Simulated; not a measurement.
Single-point calculation of LaGe₂Ru₂

System: LaGe₂Ru₂ (I4/mmm, 5 atoms in the cell).
Method: DFT r2SCAN, scalar-relativistic, plane waves, PAW, no spin polarisation.

The structure derives from a Materials Project entry. Figures and captions count atoms from 1; the log counts them from 0 in places.

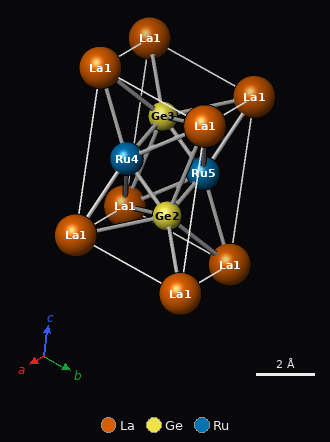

Figure 1. The structure as given in the input (ball-and-stick view of the cell of the calculation, seen slightly off an axis; atoms are numbered from 1 in the order of the input). An atom can appear more than once, as a periodic image.

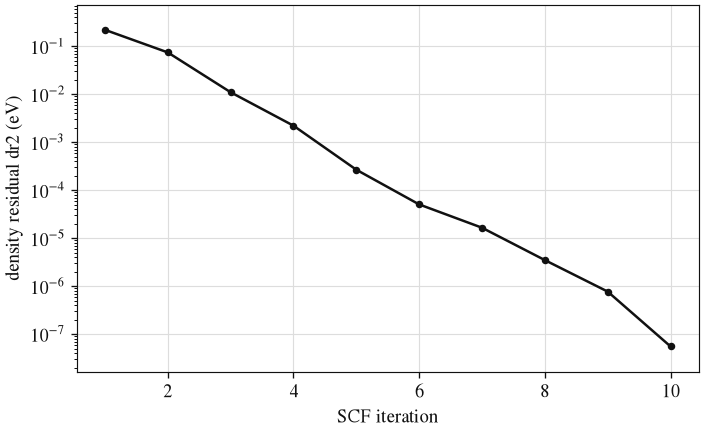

Figure 2. Convergence of the self-consistent field: density residual dr2 against the SCF iteration. The residual falls at every step.

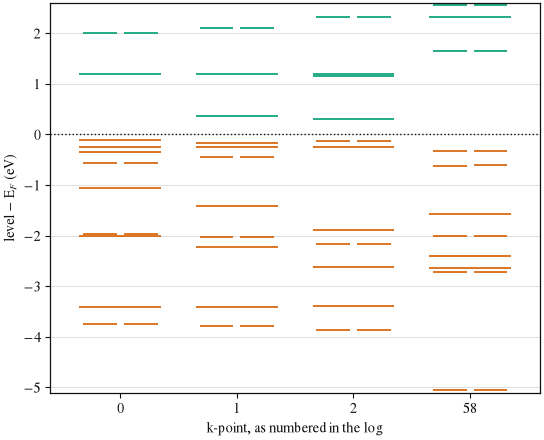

Figure 3. Kohn–Sham levels near the Fermi level (dotted) at the few k-points that the log prints; levels within 0.02 eV of each other stand side by side. The system is metallic on the full mesh.

The input and output of the run follow.

**The input**
```yaml
crystal:
  lattice:
    - [4.3088772022, 0.0, 0.0]
    - [0.0, 4.3088772022, 0.0]
    - [-2.1544386011, -2.1544386011, 5.0707353849]
  atoms:
    - { symbol: La, position: [0.0, 0.0, 0.0] }
    - { symbol: Ge, position: [0.6373221, 0.6373221, 0.2746442] }
    - { symbol: Ge, position: [0.3626779, 0.3626779, 0.7253558] }
    - { symbol: Ru, position: [0.75, 0.25, 0.5] }
    - { symbol: Ru, position: [0.25, 0.75, 0.5] }
basis:
  ecutwfc: 500
  fft_grid_basis: typed
kpoints:
  mp_grid: { grid: [8, 8, 8] }
hamiltonian:
  xc: r2scan
  pseudopotentials: { kind: paw }
scf:
  occupations: { method: gaussian, width: 0.05 }
output:
  forces: true
  stress: true
  eigenvalues: true
  bader: true
  write_density: true
  volumetric_format: npy
```

Command:
```bash
dft run input.yaml --threads 2 --pin off --max-ram 4096MiB --backend cpu --events-out ev --progress --plain --runs-dir out
```

**The program's output**
```
Engine: dft, aarch64-unknown-linux-gnu
Pseudopotentials: kind: paw
Pseudopotential: La, paw, valence charge 11, recommended cutoff 500 eV (meta_gga), La.paw
Pseudopotential: Ge, paw, valence charge 14, recommended cutoff 500 eV (meta_gga), Ge.paw
Pseudopotential: Ru, paw, valence charge 16, recommended cutoff 500 eV (meta_gga), Ru.paw
Functional definition: r2SCAN
  parameter k0 = 0.174
  parameter k1 = 0.065
  parameter a1 = 4.9479
  exchange = r2scan_x(k0 = k0, k1 = k1, a1 = a1)
  correlation = r2scan_c
Crystal: 5 atoms, lattice volume = 94.145 Å³
Basis set: ecut = 500 eV, 2395 PW (Γ), exchange–correlation on 128×128×180 points (64 copies of the dense FFT grid, shifted against one another)
Bands: 43, of which v1, the nominal top of the filled ones, is band 36 counted from 1 (35 counted from 0)
Symmetry: 16 space group operations
Space group: I4/mmm (ITA 139), of the structure as read, at distance tolerance 4.5e-5 Å
k-points: 59 of 512
Non-local potential: La, projectors of the file, l = 0: 3, l = 1: 2, l = 2: 2, l = 3: 3
Non-local potential: Ge, projectors of the file, l = 0: 2, l = 1: 2, l = 2: 3, l = 3: 1
Non-local potential: Ru, projectors of the file, l = 0: 3, l = 1: 2, l = 2: 2, l = 3: 1
PAW form: soft (Blöchl's): semilocal exchange-correlation on the pseudo side does not see the compensation charge
PAW frozen core: La, regenerated for the run's functional (the file was generated under x = pbe(κ = 0.804, μ = 0.2195149727645171), c = pbe(β = 0.06672455060314922))
PAW frozen core: Ge, regenerated for the run's functional (the file was generated under x = pbe(κ = 0.804, μ = 0.2195149727645171), c = pbe(β = 0.06672455060314922))
PAW frozen core: Ru, regenerated for the run's functional (the file was generated under x = pbe(κ = 0.804, μ = 0.2195149727645171), c = pbe(β = 0.06672455060314922))
PAW one-centre angular grid: La, 974 points (default); XC on 160 Gauss nodes
PAW one-centre angular grid: Ge, 590 points (default); XC on 160 Gauss nodes
PAW one-centre angular grid: Ru, 590 points (default); XC on 160 Gauss nodes
Initial density: superposition of atomic densities (neutral atoms: chi_scale 0, normalization atom), corrected by the library's trained network
Initial wavefunctions: pseudopotential atomic-orbital guess
Functional: x = r2scan, c = r2scan; τ floored in thin density (d = 2e-4 eV/Å³)
SCF iter   1: F=—  HF=-26655.555611 eV  |F-HF|=—  |Δ(HF+E_count)|=         —  Δρ=1.02e-2  dr2=2.20e-1  dr2_τ=3.23e-2  ethr=1.77e-3  ⟨swp⟩=5.1  Hψ=8439  notcnv=0
preconditioner: auto → Kerker (q_TF=auto, 2.603 Å⁻¹)  [metal: Δε(μ)=0.021 eV  Ē_g=15.420 eV  σ=0.050 eV  W_gap=0.23  n_scr=32 (ndim 8)  ℏωp=27.9 eV  f_vac=0.000  D(μ)=1.30/eV (n_scr^D=2)]
SCF iter   2: F=—  HF=-26655.602522 eV  |F-HF|=—  |Δ(HF+E_count)|=   4.69e-2  Δρ=5.57e-3  dr2=7.44e-2  dr2_τ=1.77e-3  ethr=3.10e-4  ⟨swp⟩=3.1  Hψ=4341  notcnv=0  defer=172
SCF iter   3: F=—  HF=-26655.591866 eV  |F-HF|=—  |Δ(HF+E_count)|=   1.07e-2  Δρ=2.22e-3  dr2=1.10e-2  dr2_τ=2.30e-4  ethr=1.05e-4  ⟨swp⟩=3.7  Hψ=3971  notcnv=0  defer=172
SCF iter   4: F=—  HF=-26655.590183 eV  |F-HF|=—  |Δ(HF+E_count)|=   1.68e-3  Δρ=9.96e-4  dr2=2.21e-3  dr2_τ=1.61e-4  ethr=1.55e-5  ⟨swp⟩=2.8  Hψ=4289  notcnv=0  defer=174
SCF iter   5: F=—  HF=-26655.589852 eV  |F-HF|=—  |Δ(HF+E_count)|=   3.31e-4  Δρ=5.03e-4  dr2=2.67e-4  dr2_τ=1.75e-5  ethr=3.12e-6  ⟨swp⟩=2.1  Hψ=4178  notcnv=0  defer=174
SCF iter   6: F=—  HF=-26655.589867 eV  |F-HF|=—  |Δ(HF+E_count)|=   1.48e-5  Δρ=1.48e-4  dr2=5.05e-5  dr2_τ=1.35e-6  ethr=3.76e-7  ⟨swp⟩=2.0  Hψ=4227  notcnv=0  defer=174
SCF iter   7: F=—  HF=-26655.589876 eV  |F-HF|=—  |Δ(HF+E_count)|=   9.48e-6  Δρ=8.12e-5  dr2=1.65e-5  dr2_τ=5.34e-7  ethr=7.11e-8  ⟨swp⟩=2.0  Hψ=3495  notcnv=0  defer=174
SCF iter   8: F=—  HF=-26655.589875 eV  |F-HF|=—  |Δ(HF+E_count)|=   1.47e-6  Δρ=3.90e-5  dr2=3.49e-6  dr2_τ=2.51e-7  ethr=2.33e-8  ⟨swp⟩=2.0  Hψ=3283  notcnv=0  defer=174
SCF iter   9: F=—  HF=-26655.589875 eV  |F-HF|=—  |Δ(HF+E_count)|=   2.88e-7  Δρ=1.76e-5  dr2=7.70e-7  dr2_τ=4.85e-9  ethr=4.91e-9  ⟨swp⟩=2.4  Hψ=3608  notcnv=0  defer=174
SCF iter  10: F=-26655.589875 eV  HF=-26655.589875 eV  |F-HF|=4.61e-8  |Δ(HF+E_count)|=   6.66e-8  Δρ=4.75e-6  dr2=5.54e-8  dr2_τ=4.67e-10  ethr=1.41e-10  ⟨swp⟩=9.6  Hψ=12118  notcnv=0
SCF 1 converged in 10 iterations: F = -26655.589875 eV  dr2 = 5.54e-8
  greatest PAW one-centre occupation: 0.998 electrons in one spin orbital (limit 2), on the Ge atom at site 2 (counted from 0), in its partial waves of l = 2
SCF converged after 10 iterations
Free energy (F): -26655.589875 eV
Harris-Foulkes:  -26655.589875 eV  (|F-HF|=4.61e-8)
Internal energy: -26655.587656 eV  (E = F + TS)
E sigma→0 (E₀):  -26655.588765 eV
Entropy (-TS):   -0.002219 eV (-0.444 meV/atom)
Fermi energy:    15.273934 eV
--- Per-component energies (eV) ---
  E_band       = -488.637044
  E_kinetic    = 1450.305350
  E_local      = -8751.663413  (includes V_loc(G=0)·N_el)
  E_nonlocal   = 1625.359656
  E_hartree    = 3571.784949
  E_xc         = -641.381090
  E_vxc        = -833.912039  (∫ρ·V_xc dr)
  E_paw        = -16467.169479  (= ΣΔE_a)
  E_vpaw       = -1176.133623  (= ΣTr[D̂ρ^β])
  E_aug_tail   = 0.000225  (compensation charges beyond the density's cutoff)
  E_vtau       = 53.852195  (kinetic-family band-sum trace: ∫τ·v_τ [+ j·A + Jᵃ·Aᵃ] dr)
  E_ewald      = -7440.098924
  E_core_change = -2.724930  (= ΣΔE_core)
  E_smearing   = -0.002219  (= −TS)
  E_closure    = 0.000000  (closes the sum)
  Σ components = -26655.589875   (vs F -26655.589875, Δ=0.00e0)
--- Forces (eV/Å), atoms counted from 1 ---
  atom   1  La    -0.00000000     0.00000000     0.00000000
  atom   2  Ge     0.00000000     0.00000000     0.04212903
  atom   3  Ge     0.00000000     0.00000000    -0.04212903
  atom   4  Ru    -0.00000000     0.00000000     0.00000000
  atom   5  Ru    -0.00000000     0.00000000     0.00000000
  max |Σ_I F_I| component: 5.55e-17 eV/Å
--- Stress (GPa, compression-positive) ---
       -0.136964       0.000000       0.000000
        0.000000      -0.136964       0.000000
        0.000000       0.000000      -0.103300
  P = ⅓ Tr σ = -0.1257 GPa (-1.257 kbar)
--- Band table (eV; the first three rows and the last of 59) ---
  k-point 0: bands = ["-58.9080", "-58.8805", "-28.3190", "-28.3190", "-28.1537", "-28.1537", "-28.0787", "-28.0396", "-18.3355", "-9.4214", "-9.3857", "-9.3857", "-9.3511", "-9.3511", "-9.3404", "-9.3382", "-9.3301", "-9.3243", "-9.3086", "-1.6313", "-1.6313", "-1.6009", "4.2635", "6.8139", "9.7735", "11.5283", "11.5283", "11.8663", "13.2689", "13.3074", "13.3074", "14.2166", "14.7107", "14.7107", "14.9207", "15.0335", "15.1691", "16.4768", "17.2880", "17.2880", "17.8965", "17.9986", "18.0439"]
  k-point 1: bands = ["-58.9080", "-58.8805", "-28.3191", "-28.3191", "-28.1536", "-28.1536", "-28.0788", "-28.0396", "-18.3348", "-9.4214", "-9.3858", "-9.3858", "-9.3510", "-9.3510", "-9.3417", "-9.3369", "-9.3300", "-9.3239", "-9.3090", "-1.6300", "-1.6300", "-1.6180", "4.3680", "6.6619", "9.9225", "11.4898", "11.4898", "11.8717", "13.0498", "13.2443", "13.2443", "13.8545", "14.8325", "14.8325", "15.0332", "15.0969", "15.6466", "16.4768", "17.3850", "17.3850", "17.9054", "17.9885", "18.0442"]
  k-point 2: bands = ["-58.9080", "-58.8805", "-28.3191", "-28.3191", "-28.1536", "-28.1536", "-28.0791", "-28.0395", "-18.3332", "-9.4213", "-9.3860", "-9.3860", "-9.3508", "-9.3508", "-9.3434", "-9.3353", "-9.3299", "-9.3226", "-9.3103", "-1.6584", "-1.6270", "-1.6270", "4.6521", "6.3223", "10.1622", "11.4041", "11.4041", "11.8849", "12.6627", "13.1028", "13.1028", "13.3843", "15.0325", "15.1395", "15.1395", "15.5782", "16.4237", "16.4767", "17.5950", "17.5950", "17.9320", "17.9490", "18.0414"]
  k-point 58: bands = ["-58.8940", "-58.8940", "-28.3431", "-28.3430", "-28.1371", "-28.1371", "-28.0571", "-28.0571", "-18.3059", "-9.4236", "-9.3987", "-9.3987", "-9.3622", "-9.3622", "-9.3363", "-9.3323", "-9.3321", "-9.3144", "-9.3136", "-1.8487", "-1.8487", "-1.5547", "5.4996", "7.2098", "10.2230", "10.2230", "12.5496", "12.5496", "12.6391", "12.8718", "13.2657", "13.2657", "13.6947", "14.6597", "14.6745", "14.9509", "14.9509", "16.9204", "16.9204", "17.6049", "17.8423", "17.8423", "17.9142"]
--- Bader charges: 5 sites ---
  site symbol  charge [e]  shift [e]
     0     La      1.6007     0.0000
     1     Ge     -0.2065     0.0009
     2     Ge     -0.2065     0.0009
     3     Ru     -0.5939     0.0009
     4     Ru     -0.5938     0.0009
  estimated error of the sums over rays = 7.3e-4 e
```

**Results in brief**

- outcome: converged
- space group (tolerance 0.01 Å): I4/mmm (139)
- electrons treated: 71
- free energy: −26655.5899 eV
- Fermi energy: 15.274 eV
- gap on the k-point mesh: none (metallic)
- pressure: −0.13 GPa
- largest force (length of the vector): 0.042 eV/Å
- hardware: 2 threads of Arm Neoverse N1, 98 GiB of memory available, shared host
- wall time: 68 s (CPU time 2.2 min)
- peak memory: 0.7 GiB
